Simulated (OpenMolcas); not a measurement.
**Multiconfigurational calculation for Pa⁴⁺**

Pa⁴⁺, among 6 point charges of −0.5 e at 2.29 Å, trigonal antiprism (D3d), axial distortion 0.94, whose field is part of the energies. Computed at this level: state-averaged CASSCF, active space 1 electron in the shell 5f, basis ANO-RCC-VDZP, DKH2 scalar Hamiltonian, spin-orbit coupling by RASSI with atomic mean-field integrals (OpenMolcas).

The input:
```
&GATEWAY
Coord
1

Pa 0.0 0.0 0.0
Basis=ANO-RCC-VDZP
Group=XYZ
NoMove
AngMom=0.0 0.0 0.0
AMFI
XField
3 Angstrom 0
0.000000 1.790965 1.427076 -0.500000
1.551021 -0.895482 1.427076 -0.500000
1.551021 0.895482 -1.427076 -0.500000
&SEWARD
&RASSCF
FileOrb=start.orb
Symmetry=2
Spin=2
nActEl=1 0 0
Inactive=21 22
Ras2=0 7
CIRoot=7 7 1
SDav=7
CIMx=300
Iter=120 100
PrWF=0.3
OrbListing=Nothing
MaxOrb=0
>>> COPY $Project.JobIph JOB001
&RASSI
NrOfJobIphs=1 7
1 2 3 4 5 6 7
IphNames
JOB001
EJob
SpinOrbit
DIPRint=1.0
SOCoupling=1000.0
Subsets=2
Property=9
'ANGMOM' 1 'ANGMOM' 2 'ANGMOM' 3 'MLTPL  1' 1 'MLTPL  1' 2 'MLTPL  1' 3
'AMFI' 1 'AMFI' 2 'AMFI' 3
SOProperty=3
'ANGMOM' 1 'ANGMOM' 2 'ANGMOM' 3
```

The file start.orb holds starting orbitals from an earlier step. A driver script formed the levels outside the program, from RASSI's spin-orbit matrix and the active-space energies, averaged over the components of each term or state.

Launched with:
```bash
OMP_NUM_THREADS=1 MOLCAS_MEM=2252 MOLCAS_PROJECT=a pymolcas a.inp > a.log  # once for each step of the input, in one work folder
```

The program's output (extracts):
```
--- SEWARD ---
Basis set label: PA.ANO-RCC...8S7P5D3F1G.

      Electronic valence basis set:
      ------------------
      Associated Effective Charge  91.000000 au
      Associated Actual Charge     91.000000 au
      Nuclear Model: Point charge

      Shell  nPrim  nBasis  Cartesian Spherical Contaminant
         s      27       8        X
         p      24       7        X
         d      18       5                 X
         f      14       3                 X
         g       6       1                 X
                  Relativistic Douglas-Kroll-Hess integrals:
                    - DKH order of Hamiltonian: 2
                    - DKH order of Properties : 0
                  Atomic mean-field integrals
--- RASSCF ---
Wave function specifications:
      -----------------------------

      Number of closed shell electrons          86
      Number of electrons in active shells       1
      Max number of holes in RAS1 space          0
      Max nr of electrons in RAS3 space          0
      Number of inactive orbitals               43
      Number of active orbitals                  7
      Number of secondary orbitals              34
      Spin quantum number                      0.5
      State symmetry                             2
Orbital specifications:
      -----------------------

      Symmetry species                           1   2
                                                ag  au
      Frozen orbitals                            0   0
      Inactive orbitals                         21  22
      Active orbitals                            0   7
      RAS1 orbitals                              0   0
      RAS2 orbitals                              0   7
      RAS3 orbitals                              0   0
      Secondary orbitals                        21  13
      Deleted orbitals                           0   0
      Number of basis functions                 42  42
      Number of CSFs                             7
      Number of root(s) required                 7
      Iter CI   SX   CI       RASSCF       Energy    max ROT     max BLB   max BLB  Level Ln srch  Step   QN
          iter iter root      energy       change     param      element    value   shift minimum  type update
 Nr of preliminary CI iterations:   1
      Total energies have been shifted. Add               -27000.00 au
        1   1    6    0  -178.10857001    0.00E+00  -1.60E-01*  22  32 2  2.14E-01*  0.15   0.00    SX    NO
        2   1    6    0  -178.19520028   -8.66E-02*  3.15E-02   18  31 1  6.02E-02*  0.29   0.00    SX    NO
        3   1    6    0  -178.19942955   -4.23E-03*  6.09E-03   22  32 2  1.19E-02*  0.26   0.00    SX    NO
        4   1    5    0  -178.19967989   -2.50E-04*  2.13E-03   18  31 1  3.25E-03*  0.27   0.00    SX    NO
        5   1    5    0  -178.19969648   -1.66E-05* -2.31E-04   22  32 2  8.34E-04*  0.27   0.92    QN   YES
        6   1    4    0  -178.19969774   -1.27E-06*  7.27E-05   20  24 2 -1.55E-04*  0.27   1.24    QN   YES
        7   1    4    0  -178.19969783   -8.67E-08*  2.56E-05   21  28 2 -5.11E-05   0.27   1.14    QN   YES
        8   1    3    0  -178.19969784   -7.25E-09  -9.98E-06   22  32 2 -2.12E-05   0.27   1.42    QN   YES
      Convergence after  8 iterations
        9   1    3    0  -178.19969784   -1.04E-09  -9.98E-06   22  32 2 -2.83E-06   0.27   1.42    QN   YES
      Natural orbitals and occupation numbers for root  1
      sym 2:   0.000000   0.000000   0.000000   1.000000   0.000000  -0.000000   0.000000
      Natural orbitals and occupation numbers for root  2
      sym 2:  -0.000000  -0.000000   0.000000  -0.000000   0.000000  -0.000000   1.000000
      Natural orbitals and occupation numbers for root  3
      sym 2:  -0.000000  -0.000000  -0.000000  -0.000000   0.000000   1.000000   0.000000
::    RASSCF root number  1 Total energy: -27178.20335452
::    RASSCF root number  2 Total energy: -27178.20213811
::    RASSCF root number  3 Total energy: -27178.19990755
::    RASSCF root number  4 Total energy: -27178.19990755
::    RASSCF root number  5 Total energy: -27178.19803270
::    RASSCF root number  6 Total energy: -27178.19727222
::    RASSCF root number  7 Total energy: -27178.19727222
--- RASSI ---
SPIN-FREE ENERGIES:
  (Shifted by EMIN (a.u.) =     -27178.2033545182)

 SF State       Relative EMIN(au)   Rel lowest level(eV)    D:o, cm**(-1)      L_eff

     1             0.0000000000        0.0000000000              0.0000         3.0
     2             0.0012164083        0.0331001572            266.9708         3.0
     3             0.0034469637        0.0937966615            756.5211         3.0
     4             0.0034469661        0.0937967262            756.5216         3.0
     5             0.0053218205        0.1448141127           1168.0046         3.0
     6             0.0060822958        0.1655077008           1334.9096         3.0
     7             0.0060822981        0.1655077623           1334.9101         3.0
     Dipole printing threshold changed to   1.00000000E+00
Eigenvalues of complex Hamiltonian:
   -----------------------------------
  (Shifted by EMIN (a.u.) =     -27178.2033545182)

 SO State       Relative EMIN(au)   Rel lowest level(eV)    D:o, cm**(-1)     J-value

     1            -0.0153614827        0.0000000000              0.0000         1.5
     2            -0.0153614827        0.0000000000              0.0000         1.5
     3            -0.0120561962        0.0899414285            725.4265         2.2
     4            -0.0120561962        0.0899414285            725.4265         2.2
     5            -0.0117656793        0.0978467945            789.1876         2.1
     6            -0.0117656793        0.0978467945            789.1876         2.1
     7             0.0132817692        0.7794225904           6286.4671         2.0
     8             0.0132817692        0.7794225904           6286.4671         2.0
     9             0.0160414841        0.8545182595           6892.1546         2.9
    10             0.0160414841        0.8545182595           6892.1546         2.9
    11             0.0171153699        0.8837401798           7127.8452         3.2
    12             0.0171153699        0.8837401798           7127.8452         3.2
    13             0.0183414877        0.9171045460           7396.9470         2.9
    14             0.0183414877        0.9171045460           7396.9470         2.9
Weights of the five most important spin-orbit-free states for each spin-orbit state.

 SO State  Total energy (au)           Spin-free states, spin, and weights
 -------------------------------------------------------------------------------------------------------
    1        -0.015361       1 0.5  0.4576    2 0.5  0.3416    4 0.5  0.0943    3 0.5  0.0943    5 0.5  0.0054
    2        -0.015361       1 0.5  0.4576    2 0.5  0.3416    4 0.5  0.0943    3 0.5  0.0943    5 0.5  0.0054
    3        -0.012056       5 0.5  0.4009    3 0.5  0.1211    4 0.5  0.1211    6 0.5  0.1185    7 0.5  0.1185
    4        -0.012056       5 0.5  0.4009    3 0.5  0.1211    4 0.5  0.1211    6 0.5  0.1185    7 0.5  0.1185
    5        -0.011766       7 0.5  0.2707    6 0.5  0.2707    4 0.5  0.2293    3 0.5  0.2293    5 0.5  0.0000
    6        -0.011766       7 0.5  0.2707    6 0.5  0.2707    4 0.5  0.2293    3 0.5  0.2293    5 0.5  0.0000
    7         0.013282       1 0.5  0.5058    2 0.5  0.3685    3 0.5  0.0530    4 0.5  0.0530    5 0.5  0.0140
    8         0.013282       1 0.5  0.5058    2 0.5  0.3685    3 0.5  0.0530    4 0.5  0.0530    5 0.5  0.0140
    9         0.016041       5 0.5  0.2524    3 0.5  0.2308    4 0.5  0.2308    2 0.5  0.1772    7 0.5  0.0412
   10         0.016041       5 0.5  0.2524    3 0.5  0.2308    4 0.5  0.2308    2 0.5  0.1772    7 0.5  0.0412
   11         0.017115       4 0.5  0.2707    3 0.5  0.2707    6 0.5  0.2293    7 0.5  0.2293    5 0.5  0.0000
   12         0.017115       4 0.5  0.2707    3 0.5  0.2707    6 0.5  0.2293    7 0.5  0.2293    5 0.5  0.0000
```

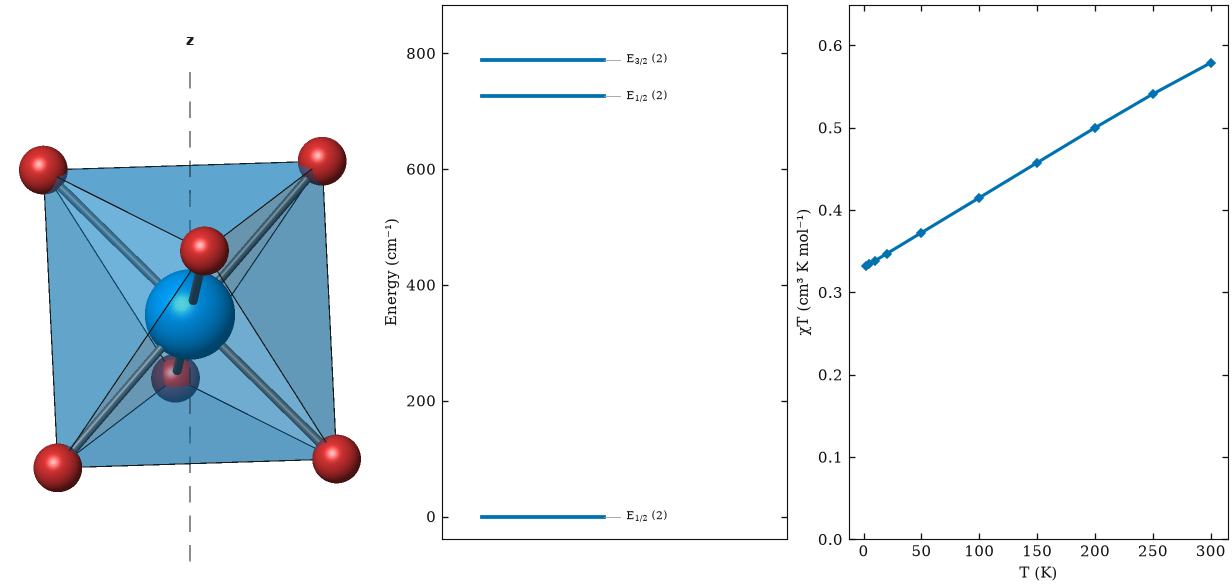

Figure 1. Pa⁴⁺ (5f) among 6 point charges of −0.5 e at 2.29 Å, arranged as: trigonal antiprism (D3d), axial distortion 0.94, with its levels and susceptibility. Labels give the representation in O, Td, D4 or D3 as the site allows (double group for half-integer spin) where it could be assigned and, in brackets, the degeneracy; spin-free states, where drawn, share the zero of the spin-orbit levels. Powder susceptibility by Van Vleck's formula. The ground level is E₁/₂, a Kramers doublet, 100 % from states of spin multiplicity 2, effective J = 2.50, with |mJ| = 5/2 the largest share (80 %). Its principal g values are 0.47, 0.47 and 3.18, easy-axis. The next level lies at 725 cm⁻¹ (E₁/₂). The lowest J multiplet spreads over 789 cm⁻¹. χT is 0.332 cm³ K mol⁻¹ at 2 K and 0.579 at 300 K, an effective moment of 2.15 μB.

Key numbers:

- outcome: converged
- energy of the lowest spin-free term: −27178.20335 hartree
- energy of the lowest spin-orbit level: −27178.21872 hartree
- largest spread among components of a term: 0.0 cm⁻¹
- hardware: 1 CPU thread, shared host
- wall time: 2 s

Remarks:

Caveats: point charges have no covalency.
